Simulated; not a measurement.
**The hydrogen on a lattice site H_F in CsHgF3 (Pm-3m) at charge −1**

Wanted: the geometry of H_F at charge −1 in CsHgF3 (Pm-3m), and the states that it brings. We take a cell of 40 host atoms with 1 F taken out and 1 H put in.

Method: plane-wave PAW DFT, PBEsol; relaxation and single points of a defect supercell at fixed charge in a uniform background.

## (1) The starting structure

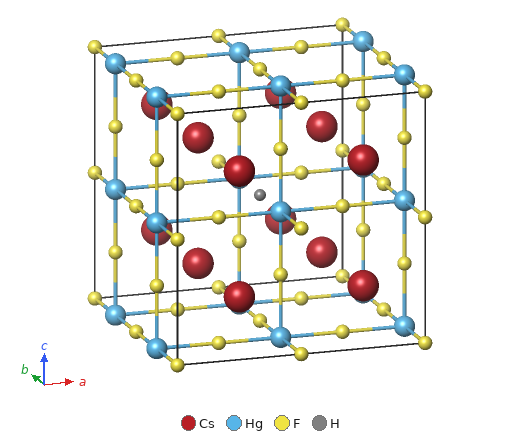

The cell as given, slightly off an axis (caesium red, mercury blue, fluorine yellow, hydrogen grey). Some periodic images of atoms are drawn too.

The cell holds 40 atoms: 8 Cs, 8 Hg, 23 F and 1 H. Cell: a = 9.143 Å, b = 9.143 Å, c = 9.143 Å, α = 90.0°, β = 90.0°, γ = 90.0°. It derives from CsHgF3 (space group Pm-3m). Nearest the centre at fractional (0.250, 0.500, 0.250): H15 at 0.00 Å, Hg2 at 2.29 Å, Hg12 at 2.29 Å, F13 at 3.23 Å, F9 at 3.23 Å, F3 at 3.23 Å, F4 at 3.23 Å, F14 at 3.23 Å. The cell carries charge −1.

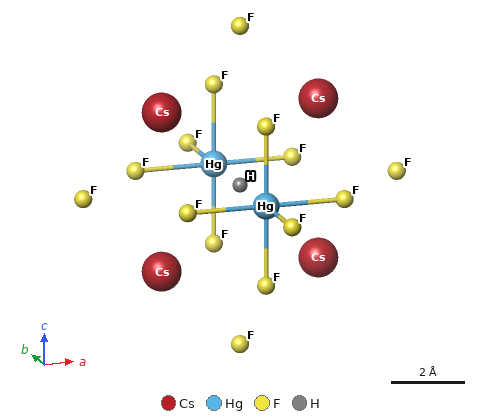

The atoms within 5 Å of the centre.

As a file:

```xyz
40
Lattice="9.1429 0.0000 0.0000 0.0000 9.1429 0.0000 0.0000 0.0000 9.1429" Properties=species:S:1:pos:R:3 pbc="T T T"
Cs    0.0000    0.0000    0.0000
Hg    2.2857    2.2857    2.2857
F     0.0000    2.2857    2.2857
F     2.2857    2.2857    0.0000
F     2.2857    0.0000    2.2857
Cs    0.0000    0.0000    4.5715
Hg    2.2857    2.2857    6.8572
F     0.0000    2.2857    6.8572
F     2.2857    2.2857    4.5715
F     2.2857    0.0000    6.8572
Cs    0.0000    4.5715    0.0000
Hg    2.2857    6.8572    2.2857
F     0.0000    6.8572    2.2857
F     2.2857    6.8572    0.0000
H     2.2857    4.5715    2.2857
Cs    0.0000    4.5715    4.5715
Hg    2.2857    6.8572    6.8572
F     0.0000    6.8572    6.8572
F     2.2857    6.8572    4.5715
F     2.2857    4.5715    6.8572
Cs    4.5715    0.0000    0.0000
Hg    6.8572    2.2857    2.2857
F     4.5715    2.2857    2.2857
F     6.8572    2.2857    0.0000
F     6.8572    0.0000    2.2857
Cs    4.5715    0.0000    4.5715
Hg    6.8572    2.2857    6.8572
F     4.5715    2.2857    6.8572
F     6.8572    2.2857    4.5715
F     6.8572    0.0000    6.8572
Cs    4.5715    4.5715    0.0000
Hg    6.8572    6.8572    2.2857
F     4.5715    6.8572    2.2857
F     6.8572    6.8572    0.0000
F     6.8572    4.5715    2.2857
Cs    4.5715    4.5715    4.5715
Hg    6.8572    6.8572    6.8572
F     4.5715    6.8572    6.8572
F     6.8572    6.8572    4.5715
F     6.8572    4.5715    6.8572
```

The host's dielectric constants go in as inputs: 3.33 for the electrons alone, 15.26 with the ions, computed on the host (DFPT, PBEsol).

The cell's shortest repeat is 9.1 Å.

The run is spin-polarised, with the moment locked to 1 μB.

## (2) Relaxing the atoms, PBEsol

Random displacements of about 0.05 Å break the site symmetry at the start, so that the relaxation can reach a distorted minimum if there is one. Forces are taken at the zone centre alone. The cell holds 1 electron more than the neutral one, with a uniform background that keeps it neutral on the whole. The electron count is odd, so at least one spin is unpaired; this run locks the moment at 1 μB.

qm1_M1.relax/input.yaml

```yaml
crystal:
  lattice:
    - [4.57145785, 0.0, 0.0]
    - [0.0, 4.57145785, 0.0]
    - [0.0, 0.0, 4.57145785]
  atoms:
    - { symbol: Cs, position: [0.0, 0.0, 0.0] }
    - { symbol: Hg, position: [0.5, 0.5, 0.5] }
    - { symbol: F, position: [0.0, 0.5, 0.5] }
    - { symbol: F, position: [0.5, 0.5, 0.0] }
    - { symbol: F, position: [0.5, 0.0, 0.5] }
  supercell: [2, 2, 2]
  defects: [{ substitution: { at: 14, symbol: H } }]
total_charge: -1
basis:
  ecutwfc: 420
  xc_grid: 2
hamiltonian:
  xc: pbesol
kpoints:
  mp_grid: { grid: [1, 1, 1] }
magnetization:
  spin_polarized: true
  initial_magnetization: 1
  spin_locking: { lock_magnetization: hard }
scf:
  occupations: { method: fixed }
  max_iter: 60
output:
  forces: true
  charged_corrections: { epsilon: 3.33, static_epsilon: 15.26 }
relax:
  f_tol: 0.02
  max_steps: 80
  random_displacement: { amplitude: 0.05, seed: 6803 }
checkpoint:
  write: "../qm1_M1.relax.run"
  compress: false
  write_wavefunctions: true
  write_every: 100000
```

Launch:

```sh
dft run input.yaml --threads 4 --pin off --max-ram 6594MiB --backend cpu --events-out ev --progress --plain --runs-dir out
```

Numbers of over 12 decimals in the logs are rounded to 6 here.

The program printed:

```text
[... repeated set-up lines and file paths are left out, and long positions are rounded to six places ...]
Engine: dft, aarch64-unknown-linux-gnu
Pseudopotentials: kind: paw
Pseudopotential: Cs, paw, valence charge 9, recommended cutoff 420 eV (normal), Cs.paw
Pseudopotential: Hg, paw, valence charge 20, recommended cutoff 420 eV (normal), Hg.paw
Pseudopotential: F, paw, valence charge 7, recommended cutoff 420 eV (normal), F.paw
Pseudopotential: H, paw, valence charge 1, recommended cutoff 420 eV (normal), H.paw
Functional definition: PBEsol
  exchange = pbesol_x
  correlation = pbesol_c
Crystal: 40 atoms, lattice volume = 764.283 Å³
Basis set: ecut = 420 eV, 14939 PW (Γ), exchange–correlation on 128×128×128 points (8 copies of the dense FFT grid, shifted against one another)
Bands: 238, of which v1, the nominal top of the filled ones, is band 198 counted from 1 (197 counted from 0)
Symmetry: 1 space group operations
k-points: 1
Non-local potential: Cs, projectors of the file, l = 0: 3, l = 1: 2, l = 2: 2, l = 3: 2
Non-local potential: Hg, projectors of the file, l = 0: 3, l = 1: 2, l = 2: 2, l = 3: 1
Non-local potential: F, projectors of the file, l = 0: 2, l = 1: 2, l = 2: 1
Non-local potential: H, projectors of the file, l = 0: 2, l = 1: 1
PAW form: soft (Blöchl's): semilocal exchange-correlation on the pseudo side does not see the compensation charge
PAW frozen core: Cs, regenerated for the run's functional, and the local potential with it (the file was generated under x = pbe(κ = 0.804, μ = 0.219515), c = pbe(β = 0.066725))
PAW frozen core: Hg, regenerated for the run's functional, and the local potential with it (the file was generated under x = pbe(κ = 0.804, μ = 0.219515), c = pbe(β = 0.066725))
PAW frozen core: F, regenerated for the run's functional, and the local potential with it (the file was generated under x = pbe(κ = 0.804, μ = 0.219515), c = pbe(β = 0.066725))
PAW one-centre angular grid: Cs, 194 points (default); XC on 64 Gauss nodes
PAW one-centre angular grid: Hg, 590 points (default); XC on 64 Gauss nodes
PAW one-centre angular grid: F, 110 points (default); XC on 64 Gauss nodes
PAW one-centre angular grid: H, 110 points (default); XC on 64 Gauss nodes
Initial density: superposition of atomic densities (chi_scale 0.1, normalization cell, long waves kept (reshape's long-wave potential 0.29 eV rms))
Starting moments: Σ|m| = 1 μB on 40 of 40 sites
Initial wavefunctions: pseudopotential atomic-orbital guess
Functional: x = pbesol(κ = 0.804, μ = 0.123457), c = pbesol(β = 0.046)
SCF iter   1: F=—  HF=-172538.170452 eV  |F-HF|=—  |Δ(HF+E_count)|=         —  Δρ=1.08e-1 (↑1.05e-1 ↓1.08e-1)  dr2=3.17e2  dr2_m=1.35e-1  M=1.000 μB ∫|m|=1.090 μB  β_m=0.30  ethr=3.10e-3  ⟨swp⟩=5.0  Hψ=1431  notcnv=0  defer=70
preconditioner: auto → Resta (q_TF=auto, 2.444 Å⁻¹)  ε∞=4.8  [insulator: Δε(μ)=0.116 eV  Ē_g=12.285 eV  n_scr=178 (ndim 8)  ℏωp=23.8 eV  f_vac=0.027  ε∞_Penn≈4.8]
spin=Collinear: Resta preconditioning applied to the charge; magnetization (m = ρ↑ − ρ↓) channel mixes plain (no charge-response kernel on spin).
SCF iter   2: F=—  HF=-172470.663382 eV  |F-HF|=—  |Δ(HF+E_count)|=    6.75e1  Δρ=2.58e-2 (↑2.58e-2 ↓2.49e-2)  dr2=2.80e1  dr2_m=3.23e-2  M=1.000 μB ∫|m|=1.016 μB  β_m=0.34  ethr=3.10e-3  ⟨swp⟩=4.0  Hψ=1053  notcnv=0  defer=76
SCF iter   3: F=—  HF=-172464.414936 eV  |F-HF|=—  |Δ(HF+E_count)|=    6.25e0  Δρ=1.24e-2 (↑1.20e-2 ↓1.24e-2)  dr2=6.94e0  dr2_m=1.69e-2  M=1.000 μB ∫|m|=1.029 μB  β_m=0.56  ethr=3.10e-3  ⟨swp⟩=2.0  Hψ=738  notcnv=0  defer=74
SCF iter   4: F=—  HF=-172462.581506 eV  |F-HF|=—  |Δ(HF+E_count)|=    1.83e0  Δρ=7.19e-3 (↑6.33e-3 ↓7.19e-3)  dr2=1.35e0  dr2_m=8.24e-3  M=1.000 μB ∫|m|=1.055 μB  β_m=0.56  ethr=1.76e-3  ⟨swp⟩=2.5  Hψ=802  notcnv=0  defer=76
SCF iter   5: F=—  HF=-172462.237306 eV  |F-HF|=—  |Δ(HF+E_count)|=   3.44e-1  Δρ=2.58e-3 (↑2.28e-3 ↓2.58e-3)  dr2=2.34e-1  dr2_m=2.90e-3  M=1.000 μB ∫|m|=1.075 μB  β_m=0.63  ethr=3.42e-4  ⟨swp⟩=2.0  Hψ=821  notcnv=0  defer=75
SCF iter   6: F=—  HF=-172462.193284 eV  |F-HF|=—  |Δ(HF+E_count)|=   4.40e-2  Δρ=9.17e-4 (↑9.17e-4 ↓9.03e-4)  dr2=3.21e-2  dr2_m=3.44e-4  M=1.000 μB ∫|m|=1.093 μB  β_m=0.79  ethr=5.93e-5  ⟨swp⟩=3.0  Hψ=682  notcnv=0  defer=77
SCF iter   7: F=—  HF=-172462.196379 eV  |F-HF|=—  |Δ(HF+E_count)|=   3.10e-3  Δρ=6.03e-4 (↑6.03e-4 ↓6.03e-4)  dr2=7.29e-3  dr2_m=1.95e-5  M=1.000 μB ∫|m|=1.103 μB  β_m=0.71  ethr=8.12e-6  ⟨swp⟩=3.0  Hψ=781  notcnv=0  defer=77
SCF iter   8: F=—  HF=-172462.196987 eV  |F-HF|=—  |Δ(HF+E_count)|=   6.08e-4  Δρ=2.20e-4 (↑2.12e-4 ↓2.20e-4)  dr2=9.61e-4  dr2_m=3.71e-6  M=1.000 μB ∫|m|=1.104 μB  β_m=0.68  ethr=1.85e-6  ⟨swp⟩=2.5  Hψ=804  notcnv=0  defer=77
SCF iter   9: F=—  HF=-172462.196971 eV  |F-HF|=—  |Δ(HF+E_count)|=   1.56e-5  Δρ=4.37e-5 (↑4.37e-5 ↓4.25e-5)  dr2=5.39e-5  dr2_m=5.92e-7  M=1.000 μB ∫|m|=1.104 μB  β_m=0.83  ethr=2.43e-7  ⟨swp⟩=2.0  Hψ=722  notcnv=0  defer=77
SCF iter  10: F=—  HF=-172462.197020 eV  |F-HF|=—  |Δ(HF+E_count)|=   4.81e-5  Δρ=3.53e-5 (↑3.53e-5 ↓3.53e-5)  dr2=2.56e-5  dr2_m=2.29e-8  M=1.000 μB ∫|m|=1.104 μB  β_m=0.72  ethr=2.53e-9  ⟨swp⟩=4.0  Hψ=1468  notcnv=0
SCF iter  11: F=-172462.197019 eV  HF=-172462.197019 eV  |F-HF|=3.78e-7  |Δ(HF+E_count)|=   9.90e-8  Δρ=1.33e-5 (↑1.30e-5 ↓1.33e-5)  dr2=4.18e-6  dr2_m=3.83e-9  M=1.000 μB ∫|m|=1.103 μB  ethr=2.53e-9  ⟨swp⟩=2.0  Hψ=1500  notcnv=0
SCF 1 converged in 11 iterations: F = -172462.197019 eV  dr2 = 4.18e-6
  greatest PAW one-centre occupation: 1.000 electrons in one spin orbital (limit 2), on the Hg atom at site 1 (counted from 0), in its partial waves of l = 0
relax step   1: F+E_penalty+E_count = -172462.19701906 eV  Δ(F+E_penalty+E_count) = +0.000e0 eV  max|allowed force component| = 1.115e0 eV/Å  Δτ_max = 0.0000 Å  (11 SCF iters, dr2 threshold 1.00e-5 eV, accepted)
[... the SCF cycles and remarks between the steps are left out from here to the last step ...]
relax step   2: F+E_penalty+E_count = -172462.62143702 eV  Δ(F+E_penalty+E_count) = -4.244e-1 eV  max|allowed force component| = 6.881e-1 eV/Å  Δτ_max = 0.1880 Å  (8 SCF iters, dr2 threshold 7.77e-5 eV, accepted)
relax step   3: F+E_penalty+E_count = -172462.80458905 eV  Δ(F+E_penalty+E_count) = -1.832e-1 eV  max|allowed force component| = 3.148e-1 eV/Å  Δτ_max = 0.1362 Å  (8 SCF iters, dr2 threshold 2.96e-5 eV, accepted)
relax step   4: F+E_penalty+E_count = -172462.86389841 eV  Δ(F+E_penalty+E_count) = -5.931e-2 eV  max|allowed force component| = 3.256e-1 eV/Å  Δτ_max = 0.0897 Å  (7 SCF iters, dr2 threshold 2.07e-5 eV, accepted)
[...]
NSCF: frozen V_eff on 1 k-points
the band table was solved once a step of the walk had ended and its energy, with any forces and stress, was formed, with the checks that follow a solve (1927 applications of the Hamiltonian). They found nothing against the state; [...]
SCF converged after 8 iterations
Stability checked in part: among states of this total moment the steps that led to this state did not find it unstable. No probe was made; neither looks for a lower state of another moment (fixed_total_moment; see scf.lower_state_search)
Magnetization: 1.0000 μB (198.0000 up, 197.0000 down)
Absolute magnetization: 1.0889 μB (∫|ρ↑−ρ↓|, with the PAW one-centre terms)
Spin contamination: 0.0009 ħ² per cell (⟨S²⟩ above its minimum at these occupations)
Per-site moments (μB) at R_I (Å): [(0.00101687, 1.302047), (0.022831, 0.919605), (0.00239071, 0.919625), [... 37 left out ...]
Free energy (F): -172463.021739 eV
Harris-Foulkes:  -172463.021739 eV  (|F-HF|=6.34e-9)
Internal energy: -172463.021739 eV  (E = F + TS)
E sigma→0 (E₀):  -172463.021739 eV
Fermi energy:    6.897775 (↑ 6.897775, ↓ 5.726388) eV
--- Per-component energies (eV) ---
  E_band       = -4821.670608
  E_kinetic    = 10717.400404
  E_local      = -45866.024234  (includes V_loc(G=0)·N_el)
  E_nonlocal   = 2587.271990
  E_hartree    = 19207.061575
  E_xc         = -4950.596094
  E_vxc        = -5446.568713  (∫ρ·V_xc dr)
  E_paw        = -122726.382572  (= ΣΔE_a)
  E_vpaw       = -5227.926625  (= ΣTr[D̂ρ^β])
  E_aug_tail   = 0.052436  (compensation charges beyond the density's cutoff)
  E_ewald      = -31436.563915
  E_core_change = 4.758671  (= ΣΔE_core)
  E_smearing   = -0.000000  (= −TS)
  E_closure    = 0.000000  (closes the sum)
  E_deformation_potential = -13.917444  (in the stress; not in F)
  Σ components = -172463.021739   (vs F -172463.021739, Δ=0.00e0)
--- Forces (eV/Å), atoms counted from 1 ---
  atom   1  Cs    -0.00067089    -0.00114864    -0.00045294
  atom   2  Hg    -0.00079993    -0.00498237     0.00013257
  atom   3  F      0.00438529    -0.00008654    -0.00027631
  atom   4  F      0.00028046    -0.00006051     0.00412148
  atom   5  F      0.00036075    -0.00461325    -0.00023525
  atom   6  Cs    -0.00044865    -0.00124928     0.00068166
  atom   7  Hg     0.00021568    -0.00073474     0.00010333
  atom   8  F      0.00001911     0.00050062     0.00027934
  atom   9  F     -0.00046486    -0.00010705    -0.00399716
  atom  10  F      0.00016182     0.00038007    -0.00002665
  atom  11  Cs     0.00133696     0.00065781     0.00113636
  atom  12  Hg    -0.00068453     0.01539703    -0.00013916
  atom  13  F     -0.00067850     0.00005992     0.00066708
  atom  14  F     -0.00064739     0.00020900    -0.00018963
  atom  15  H     -0.00044815    -0.00372728     0.00007288
  atom  16  Cs     0.00107354     0.00027793    -0.00127735
  atom  17  Hg     0.00011565    -0.00039509    -0.00021675
  atom  18  F      0.00039487     0.00022264    -0.00092741
  atom  19  F      0.00084573     0.00009434     0.00070325
  atom  20  F      0.00015903     0.00049899    -0.00006816
  atom  21  Cs     0.00057209    -0.00076212    -0.00070739
  atom  22  Hg    -0.00011123    -0.00075790    -0.00008781
  atom  23  F     -0.00380128    -0.00016739     0.00044768
  atom  24  F     -0.00037155     0.00046411    -0.00015723
  atom  25  F      0.00000036     0.00043065    -0.00003085
  atom  26  Cs     0.00069658    -0.00084174     0.00053762
  atom  27  Hg    -0.00004250    -0.00105490     0.00000195
  atom  28  F      0.00011523     0.00036151    -0.00026234
  atom  29  F      0.00019143     0.00042160    -0.00009085
  atom  30  F     -0.00045307     0.00018459     0.00010406
  atom  31  Cs    -0.00076081     0.00086831     0.00110796
  atom  32  Hg     0.00041032    -0.00039921    -0.00012396
  atom  33  F      0.00027263     0.00016840    -0.00083228
  atom  34  F      0.00086605    -0.00017280     0.00056774
  atom  35  F      0.00011356     0.00055935    -0.00012643
  atom  36  Cs    -0.00098332     0.00056965    -0.00082165
  atom  37  Hg    -0.00002258     0.00022812     0.00003184
  atom  38  F     -0.00047209    -0.00032509     0.00078399
  atom  39  F     -0.00087306     0.00006761    -0.00034695
  atom  40  F      0.00014746    -0.00102563    -0.00008988
  max |Σ_I F_I| component: 1.07e-5 eV/Å
--- Charged-cell corrections in eV (Makov–Payne, q = -1.000 e, ε = 15.260) ---
  F (periodic)     = -172463.021739  (uncorrected; the corrections below are reported, never added to it)
  E_corr1          = +0.146416  (monopole, q²α_M/2εL)
  F Makov-Payne    = -172462.875324  (F + E_corr1; no measured alignment; for a localised charge, not one spread in a band: unchecked)
  no potential alignment in this run, which stands beside a crystal: run the host's input off dft write-host-input, and read the two finished runs by dft place-levels (neither reads a slab, a wire or a sheet, whose cell leaves a vacuum)
--- Band table (eV) ---
  k-point 0 ↑: bands = ["-107.3078", "-107.1391", "-106.6386", "-106.6386", [... 230 left out ...] "14.4980", "14.4980", "14.6412", "14.7098"]
  k-point 0 ↓: bands = ["-107.2729", "-107.1358", "-106.6328", "-106.6328", [... 230 left out ...] "14.5171", "14.5171", "14.6513", "14.7242"]
--- Relaxed structure (10 steps of the walk, 10 accepted, 0 SCFs on fresh bases) ---
  F+E_penalty+E_count = -172463.02173933 eV   max|allowed force component| = 1.540e-2 eV/Å
  atoms:
    - { symbol: Cs, position: [0.000516, -0.003685, 0.001014] }
    - { symbol: Hg, position: [0.249745, 0.244844, 0.249936] }
    - { symbol: F, position: [0.006231, 0.257407, 0.249494] }
    - { symbol: F, position: [0.250149, 0.258467, 0.006481] }
    - { symbol: F, position: [0.250736, -0.042516, 0.249565] }
    - { symbol: Cs, position: [0.000770, -0.003581, 0.499238] }
    - { symbol: Hg, position: [0.249723, 0.252770, 0.749955] }
    - { symbol: F, position: [0.000525, 0.253316, 0.750383] }
    - { symbol: F, position: [0.249226, 0.257892, 0.493419] }
    - { symbol: F, position: [0.249039, 0.005441, 0.750367] }
    - { symbol: Cs, position: [-0.009050, 0.501899, -0.009384] }
    - { symbol: Hg, position: [0.249633, 0.721786, 0.250011] }
    - { symbol: F, position: [-0.008304, 0.755628, 0.253589] }
    - { symbol: F, position: [0.246055, 0.753796, -0.008159] }
    - { symbol: H, position: [0.249003, 0.541553, 0.250272] }
    - { symbol: Cs, position: [-0.009622, 0.501910, 0.508749] }
    - { symbol: Hg, position: [0.249717, 0.752813, 0.749940] }
    - { symbol: F, position: [-0.001458, 0.747681, 0.746956] }
    - { symbol: F, position: [0.253296, 0.754847, 0.508037] }
    - { symbol: F, position: [0.250437, 0.500648, 0.749516] }
    - { symbol: Cs, position: [0.498649, -0.003870, 0.000797] }
    - { symbol: Hg, position: [0.749691, 0.252772, 0.249953] }
    - { symbol: F, position: [0.493172, 0.258971, 0.250421] }
    - { symbol: F, position: [0.749244, 0.252335, 0.000769] }
    - { symbol: F, position: [0.748698, 0.005441, 0.250211] }
    - { symbol: Cs, position: [0.498958, -0.003770, 0.498897] }
    - { symbol: Hg, position: [0.749699, 0.247988, 0.749963] }
    - { symbol: F, position: [0.498901, 0.251913, 0.749520] }
    - { symbol: F, position: [0.750107, 0.252892, 0.499146] }
    - { symbol: F, position: [0.750673, -6.065117832939247e-5, 0.749596] }
    - { symbol: Cs, position: [0.508908, 0.501953, -0.008739] }
    - { symbol: Hg, position: [0.749796, 0.752814, 0.249954] }
    - { symbol: F, position: [0.507890, 0.753033, 0.246352] }
    - { symbol: F, position: [0.752725, 0.748717, -0.001256] }
    - { symbol: F, position: [0.750865, 0.500650, 0.249681] }
    - { symbol: Cs, position: [0.508434, 0.501956, 0.509155] }
    - { symbol: Hg, position: [0.749745, 0.751666, 0.749943] }
    - { symbol: F, position: [0.500942, 0.749179, 0.752970] }
    - { symbol: F, position: [0.746715, 0.748139, 0.501143] }
    - { symbol: F, position: [0.749231, 0.499755, 0.750134] }
```

Run time: 72 s. Hardware: 4 threads of Arm Neoverse V2, shared host; peak memory 1.4 GiB; 4.6 min of CPU time.

(Continued in part 2 of 3.)

[Logs are printed without paths, hosts, clocks, repeated set-up lines and the standing remarks that a program may print on its own settings, such as how far it seeks lower states.]

[Hosts, paths, dates, database ids (printed as entryN), source tags and the programs' standing remarks are cut or masked in the printed files.]

[A defect's name tells the site on which it was built; relaxed atoms can leave that site.]

[For some hosts the program warned that the k-mesh of the response run may be too coarse for force constants and the static dielectric constant; such warnings are not shown here.]
